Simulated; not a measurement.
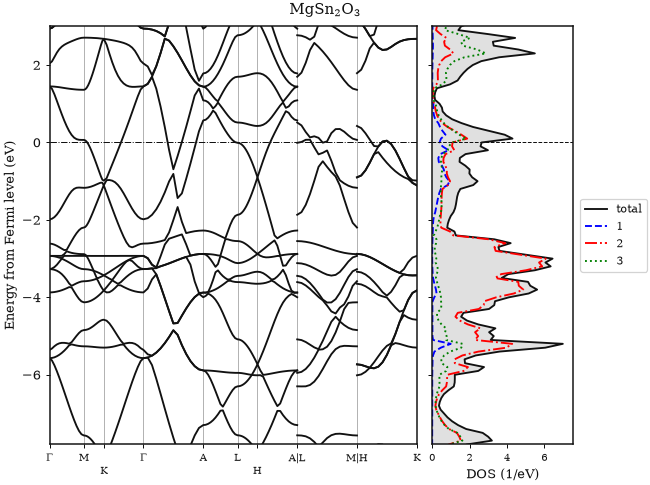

Band structure and density of states. Energies are counted from the Fermi level. The partial curves are projected on Löwdin-orthogonalised atomic shells.

Structure: MgSn2O3, space group P6/mmm (No. 191), 6 atoms in the cell.

DFT PBE, scalar-relativistic, plane waves, PAW, no spin polarisation, 12×12×10 k mesh, 420 eV cutoff, Gaussian smearing of 0.1 eV.

### Assign each number in the legend. The candidates: Mg, O, Sn.

1 is Mg; 2 is O; 3 is Sn.

### Is there a gap at the Fermi level?

A metal: 2 bands cross the Fermi level along this path.

The structure is an invented one, so it need not be a known or stable phase.

Run time: the PBE single point behind this (6 atoms in its input) took 2 min of wall time on one thread of Arm Neoverse V1, with a peak memory of 0.75 GiB. The host was shared with other jobs. The program was a development build.
